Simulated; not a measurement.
# Vibrational spectrum of crystalline MgTl

MgTl, cubic, space group Pm3̄m (No. 221), with a = 3.623 Å. The plot shows phonons computed with PBEsol from force constants that density-functional perturbation theory gave on 4 × 4 × 4 wavevectors (a plane-wave cutoff of 420 eV and 12 × 12 × 12 k-points), at the computed lattice constants. Acoustic and optical branches have colours of their own. The density of states beside it is slightly smoothed.

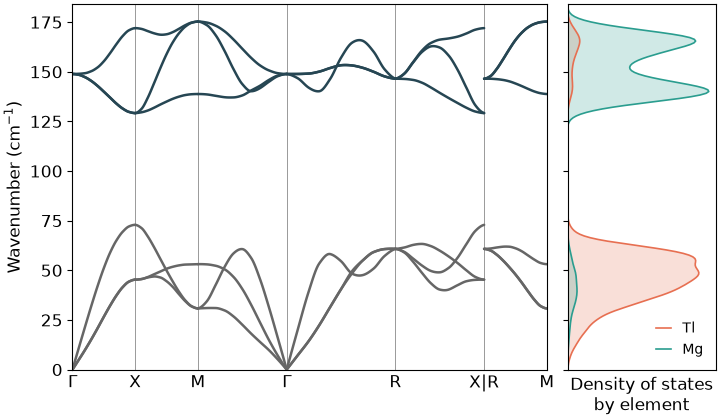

**How many atoms does the primitive cell hold, judging by the number of branches?** Two: there are 6 branches, three for each atom.

**What is the widest gap in the spectrum on these lines?** It runs from 72.9 to 129 cm⁻¹, with three branches below it.

**Which of the acoustic branches coincide along a line from Γ?** Along Γ–X, for example, the two lowest branches coincide: they are the transverse acoustic pair, which reaches 45.3 cm⁻¹ at X.

**What do the slopes of the acoustic branches at Γ tell?** The slopes of the acoustic branches next to Γ give speeds of sound towards X of 1.1 km/s for the two transverse waves and 2.3 km/s for the longitudinal one.

Under the gap Tl carries about 95 % of the kinetic energy, over it Mg carries about 95 %.

Cost of the run (DFPT phonons, PBEsol, MgTl, 2 atoms, k-mesh 12×12×12, cutoff 420 eV, q-mesh 4×4×4): 5.3 min of wall time on 4 threads of Arm Neoverse V1, shared host.
